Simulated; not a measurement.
# CH5NS2Si: a spread of methods and bases

Aim: run CH5NS2Si under a spread of inputs, and see what each costs and gives.

Method: the settings change from run to run; program: unnamed code, Gaussian basis.

## Step 1: The molecule

The geometry comes from an earlier relaxation with PBE0-D4 in a triple-zeta def2 set; it is a stationary point, not always the lowest conformer.

SMILES `C=N[SiH](S)S`, 10 atoms, charge 0, spin multiplicity 1.

Atoms are counted from 1 here; the program's logs count them from 0.

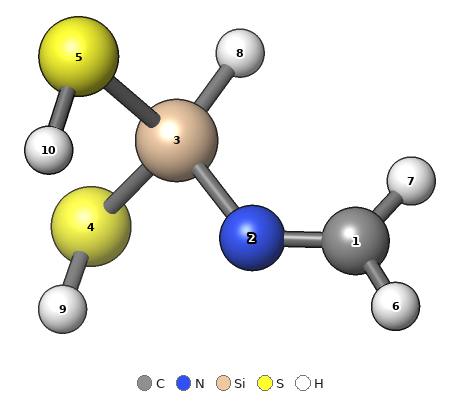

The geometry (carbon grey, nitrogen blue, silicon light orange, sulfur yellow, hydrogen white); atoms are numbered from 1 in the order of the file.

## Step 2: revPBE/aug-cc-pVDZ

Set apart from the defaults: charge -1, multiplicity 2, atoms shaken by 0.03 Å, D3(BJ) dispersion, the search for lower states set to off.

The input, in.yaml:

```yaml
crystal:
  periodic: [false, false, false]
  atoms:
    - {symbol: C, position_ang: [1.820637, -0.150136, 0.693961]}
    - {symbol: N, position_ang: [0.633490, 0.317964, 0.515420]}
    - {symbol: Si, position_ang: [-0.551261, -0.363155, -0.463994]}
    - {symbol: S, position_ang: [-2.284330, -0.867545, 0.798664]}
    - {symbol: S, position_ang: [-0.945025, 1.049907, -2.021673]}
    - {symbol: H, position_ang: [2.516042, 0.378198, 1.334527]}
    - {symbol: H, position_ang: [2.158803, -1.088841, 0.272321]}
    - {symbol: H, position_ang: [-0.248161, -1.684233, -1.194448]}
    - {symbol: H, position_ang: [-2.115655, 0.400353, 1.435358]}
    - {symbol: H, position_ang: [-0.976068, 2.088894, -1.277140]}
basis:
  gaussian: {orbitals: aug-cc-pVDZ}
total_charge: -1
magnetization: {spin_polarized: true, initial_magnetization: 1}
hamiltonian: {xc: {name: revPBE}, dispersion: d3bj}
scf: {lower_state_search: off}
output: {forces: true}
```

On the command line:

```console
dft run in.yaml --threads 4 --pin off --events-out ev --progress --plain --max-ram 10444MiB
```

What it wrote, shortened:

```text
Functional definition: revPBE
  name "revPBE"
  cite "Zhang & Yang, Phys. Rev. Lett. 80, 890 (1998) doi:10.1103/PhysRevLett.80.890"
  cite "Perdew, Burke & Ernzerhof, Phys. Rev. Lett. 77, 3865 (1996) doi:10.1103/PhysRevLett.77.3865"
[...]
1785 factors; their error is unknown
[...]
mean field -32152.10465886 eV, -1181.5680527337 hartree, gradient 2.7e-6 eV, S^2 0.751961; 0 other end points of the search recorded, 0 dependent functions left out
[...]
reference -32152.10472877 eV, -1181.5680553030 hartree; 33, 32 occupied and 139, 140 virtual orbitals, 1785 factors
Total energy: -32152.80356168 eV, -1181.5937369388 hartree
Atom 0 at     1.820637    -0.150136     0.693961 Å, force     1.849472    -0.609163     0.460379 eV/Å
Atom 1 at     0.633490     0.317964     0.515420 Å, force    -1.898262     1.404134     0.166819 eV/Å
Atom 2 at    -0.551261    -0.363155    -0.463994 Å, force    -0.221991    -1.024948     0.082840 eV/Å
Atom 3 at    -2.284330    -0.867545     0.798664 Å, force    -0.081755     0.947649     0.371131 eV/Å
Atom 4 at    -0.945025     1.049907    -2.021673 Å, force    -0.413107    -1.720362    -2.577008 eV/Å
Atom 5 at     2.516042     0.378198     1.334527 Å, force     0.608915     0.326301     0.546282 eV/Å
Atom 6 at     2.158803    -1.088841     0.272321 Å, force     0.506569    -0.808863    -0.419774 eV/Å
Atom 7 at    -0.248161    -1.684233    -1.194448 Å, force    -0.132901     0.241652     0.024418 eV/Å
Atom 8 at    -2.115655     0.400353     1.435358 Å, force    -0.198650    -0.889695    -0.342448 eV/Å
Atom 9 at    -0.976068     2.088894    -1.277140 Å, force    -0.018290     2.133296     1.687362 eV/Å
Dipole moment:    -0.219222    -0.363333    -0.297959 e Å
Checks for a lower state left out: stability, starts, cluster_reference, orbital_swaps, neighbouring_geometries, increment
```

It took 7 s on 4 threads of Intel Xeon Platinum 8375C at 2.90GHz, shared host.

Largest force 3.126 eV/Å, ⟨S²⟩ 0.752.

## Step 3: r2SCANh/x2c-TZVPPall

Options: charge +1, multiplicity 2, atoms shaken by 0.03 Å.

The input, in.yaml:

```yaml
crystal:
  periodic: [false, false, false]
  atoms:
    - {symbol: C, position_ang: [1.808143, -0.211103, 0.712347]}
    - {symbol: N, position_ang: [0.603614, 0.381735, 0.462617]}
    - {symbol: Si, position_ang: [-0.587780, -0.327819, -0.494607]}
    - {symbol: S, position_ang: [-2.231741, -0.827854, 0.756266]}
    - {symbol: S, position_ang: [-0.892488, 1.058476, -2.039579]}
    - {symbol: H, position_ang: [2.538954, 0.375580, 1.376199]}
    - {symbol: H, position_ang: [2.164067, -1.110775, 0.221815]}
    - {symbol: H, position_ang: [-0.267917, -1.662925, -1.138705]}
    - {symbol: H, position_ang: [-2.112410, 0.300249, 1.418365]}
    - {symbol: H, position_ang: [-0.996558, 2.047290, -1.243848]}
basis:
  gaussian: {orbitals: x2c-TZVPPall}
total_charge: 1
magnetization: {spin_polarized: true, initial_magnetization: 1}
hamiltonian: {xc: {name: r2SCANh}}
output: {forces: true}
```

Launched as before.

What it wrote, shortened:

```text
Functional definition: r2SCANh
  name "r2SCANh"
  cite "Bursch, Neugebauer, Ehlert & Grimme, J. Chem. Phys. 156, 134105 (2022) doi:10.1063/5.0086040"
  cite "Furness, Kaplan, Ning, Perdew & Sun, J. Phys. Chem. Lett. 11, 8208 (2020) doi:10.1021/acs.jpclett.0c02405"
  cite "Furness, Kaplan, Ning, Perdew & Sun, J. Phys. Chem. Lett. 11, 9248 (2020) doi:10.1021/acs.jpclett.0c03077"
  parent r2scan
[...]
1516 factors; their error is unknown
[...]
mean field -32223.71547744 eV, -1184.1997017771 hartree, gradient 1.1e-5 eV, S^2 0.759587; 8 other end points of the search recorded, 0 dependent functions left out
[...]
reference -32223.71549041 eV, -1184.1997022536 hartree; 32, 31 occupied and 226, 227 virtual orbitals, 1516 factors
Total energy: -32223.71549041 eV, -1184.1997022536 hartree
Relativity: scalar
Atom 0 at     1.808143    -0.211103     0.712347 Å, force    -2.974896     3.832120    -0.027820 eV/Å
Atom 1 at     0.603614     0.381735     0.462617 Å, force     4.993656    -2.102521     1.479821 eV/Å
Atom 2 at    -0.587780    -0.327819    -0.494607 Å, force     0.490169    -1.987928    -0.380740 eV/Å
Atom 3 at    -2.231741    -0.827854     0.756266 Å, force    -0.485361    -0.396925    -0.498636 eV/Å
Atom 4 at    -0.892488     1.058476    -2.039579 Å, force    -0.353975    -1.387236    -1.959897 eV/Å
Atom 5 at     2.538954     0.375580     1.376199 Å, force    -1.194050    -1.127470    -0.755918 eV/Å
Atom 6 at     2.164067    -1.110775     0.221815 Å, force    -0.092302    -0.188967    -0.089160 eV/Å
Atom 7 at    -0.267917    -1.662925    -1.138705 Å, force    -0.148893     0.670363     0.143842 eV/Å
Atom 8 at    -2.112410     0.300249     1.418365 Å, force    -0.045856     0.823718     0.643462 eV/Å
Atom 9 at    -0.996558     2.047290    -1.243848 Å, force    -0.188492     1.864846     1.445047 eV/Å
Dipole moment:     0.321788     0.074571     0.156239 e Å
```

Wall time 43 s (4 threads of Intel Xeon Platinum 8375C at 2.90GHz, shared host); peak memory 1.2 GiB.

Largest force 5.617 eV/Å, ⟨S²⟩ 0.760.

## Step 4: RPBE/6-31++G**

This run has coordinates scaled by 1.05, a point charge of -1.00 e beside it, relativity set to none.

The input, in.yaml:

```yaml
crystal:
  periodic: [false, false, false]
  atoms:
    - {symbol: C, position_ang: [1.892825, -0.176767, 0.726393]}
    - {symbol: N, position_ang: [0.689838, 0.328818, 0.523004]}
    - {symbol: Si, position_ang: [-0.606373, -0.395635, -0.530950]}
    - {symbol: S, position_ang: [-2.322471, -0.877450, 0.814445]}
    - {symbol: S, position_ang: [-0.995150, 1.072300, -2.168220]}
    - {symbol: H, position_ang: [2.637951, 0.365495, 1.415100]}
    - {symbol: H, position_ang: [2.276230, -1.157722, 0.251927]}
    - {symbol: H, position_ang: [-0.251979, -1.734341, -1.251641]}
    - {symbol: H, position_ang: [-2.222003, 0.348551, 1.507481]}
    - {symbol: H, position_ang: [-1.011507, 2.173201, -1.284388]}
basis:
  gaussian: {orbitals: "6-31++G**", point_charges: [{charge: -1.00, position_ang: [7.268, 0.449, -0.096]}]}
hamiltonian: {xc: {name: RPBE}, pseudopotentials: {relativity: none}}
```

Same command.

What it wrote:

```text
Functional definition: RPBE
  name "RPBE"
  cite "Hammer, Hansen & Nørskov, Phys. Rev. B 59, 7413 (1999) doi:10.1103/PhysRevB.59.7413"
  cite "Perdew, Burke & Ernzerhof, Phys. Rev. Lett. 77, 3865 (1996) doi:10.1103/PhysRevLett.77.3865"
  parameter kappa = 0.804
  parameter beta = 0.06672455060314922
  exchange = rpbe_x(kappa = kappa, mu = beta*pi^2/3)
  correlation = pbe_c(beta = beta)
1423 factors; their error is unknown
mean field evaluation 1: about -32145.8924 eV, gradient 5.9e1 eV
mean field evaluation 2: about -32082.6572 eV, gradient 1.4e2 eV
mean field evaluation 4: about -32153.7305 eV, gradient 1.6e1 eV
mean field evaluation 8: about -32154.4645 eV, gradient 1.4e-1 eV
mean field evaluation 16: about -32154.3889 eV, gradient 6.3e-4 eV
mean field -32154.38890218 eV, -1181.6519971277 hartree, gradient 2.6e-5 eV, S^2 0.000000; 0 other end points of the search recorded, 0 dependent functions left out
reference -32154.38900258 eV, -1181.6520008173 hartree; 32, 32 occupied and 105, 105 virtual orbitals, 1423 factors
Total energy: -32154.38900258 eV, -1181.6520008173 hartree
```

It took 1.2 s on 4 threads of Intel Xeon Platinum 8375C at 2.90GHz, shared host.

## Step 5: SPW92/def2-TZVPP

Options: unrestricted orbitals, atoms shaken by 0.08 Å, density fitting with def2-universal-jkfit, a grid of angular degree 47.

The input, in.yaml:

```yaml
crystal:
  periodic: [false, false, false]
  atoms:
    - {symbol: C, position_ang: [1.803230, -0.058212, 0.830542]}
    - {symbol: N, position_ang: [0.565765, 0.330423, 0.515673]}
    - {symbol: Si, position_ang: [-0.594892, -0.321901, -0.623478]}
    - {symbol: S, position_ang: [-2.312092, -0.847593, 0.727616]}
    - {symbol: S, position_ang: [-0.980310, 1.059166, -2.154408]}
    - {symbol: H, position_ang: [2.447819, 0.277170, 1.378102]}
    - {symbol: H, position_ang: [2.077902, -1.147809, 0.222220]}
    - {symbol: H, position_ang: [-0.088730, -1.597493, -1.179109]}
    - {symbol: H, position_ang: [-2.173867, 0.189601, 1.436360]}
    - {symbol: H, position_ang: [-0.823323, 2.105763, -1.137660]}
basis:
  gaussian: {orbitals: def2-TZVPP, fitting: {mean_field: def2-universal-jkfit}, final_grid: {core_spheres: 20, valence_spheres: 16, degree: 47}}
magnetization: {spin_polarized: true, initial_magnetization: 0}
hamiltonian: {xc: {name: SPW92}}
output: {forces: true}
```

The command is unchanged.

What it wrote, shortened:

```text
Functional definition: SPW92
  name "SPW92"
  cite "Dirac, Proc. Camb. Phil. Soc. 26, 376 (1930) doi:10.1017/S0305004100016108"
  cite "Slater, Phys. Rev. 81, 385 (1951) doi:10.1103/PhysRev.81.385"
  cite "Perdew & Wang, Phys. Rev. B 45, 13244 (1992) doi:10.1103/PhysRevB.45.13244"
[...]
626 factors; integrals over basis functions are off by at most 1.3e0 eV
[...]
mean field -32029.80749684 eV, -1177.0737149254 hartree, gradient 2.1e-5 eV, S^2 0.000000; 0 other end points of the search recorded, 0 dependent functions left out
[...]
reference -32029.80753708 eV, -1177.0737164042 hartree; 32, 32 occupied and 226, 226 virtual orbitals, 626 factors
Total energy: -32029.80753708 eV, -1177.0737164042 hartree
Atom 0 at     1.803230    -0.058212     0.830542 Å, force   -11.549185    -7.115581   -10.425546 eV/Å
Atom 1 at     0.565765     0.330423     0.515673 Å, force     3.539422     0.227974     1.261505 eV/Å
Atom 2 at    -0.594892    -0.321901    -0.623478 Å, force    -0.153665    -0.342205     2.032315 eV/Å
Atom 3 at    -2.312092    -0.847593     0.727616 Å, force     0.659383    -2.147418    -2.509906 eV/Å
Atom 4 at    -0.980310     1.059166    -2.154408 Å, force     0.323393     1.482143     1.407375 eV/Å
Atom 5 at     2.447819     0.277170     1.378102 Å, force     7.035125     4.579788     6.718488 eV/Å
Atom 6 at     2.077902    -1.147809     0.222220 Å, force     0.085682     2.498572     1.657241 eV/Å
Atom 7 at    -0.088730    -1.597493    -1.179109 Å, force    -0.111965    -0.275020    -0.308527 eV/Å
Atom 8 at    -2.173867     0.189601     1.436360 Å, force     0.411974     2.416571     1.543432 eV/Å
Atom 9 at    -0.823323     2.105763    -1.137660 Å, force    -0.240165    -1.324825    -1.376380 eV/Å
Dipole moment:     0.415825     0.157041     0.086987 e Å
```

Wall time 3.1 s (4 threads of Intel Xeon Platinum 8375C at 2.90GHz, shared host).

Largest force 17.109 eV/Å, dipole 2.18 D, ⟨S²⟩ 0.000.

[end of part 1 of 2]
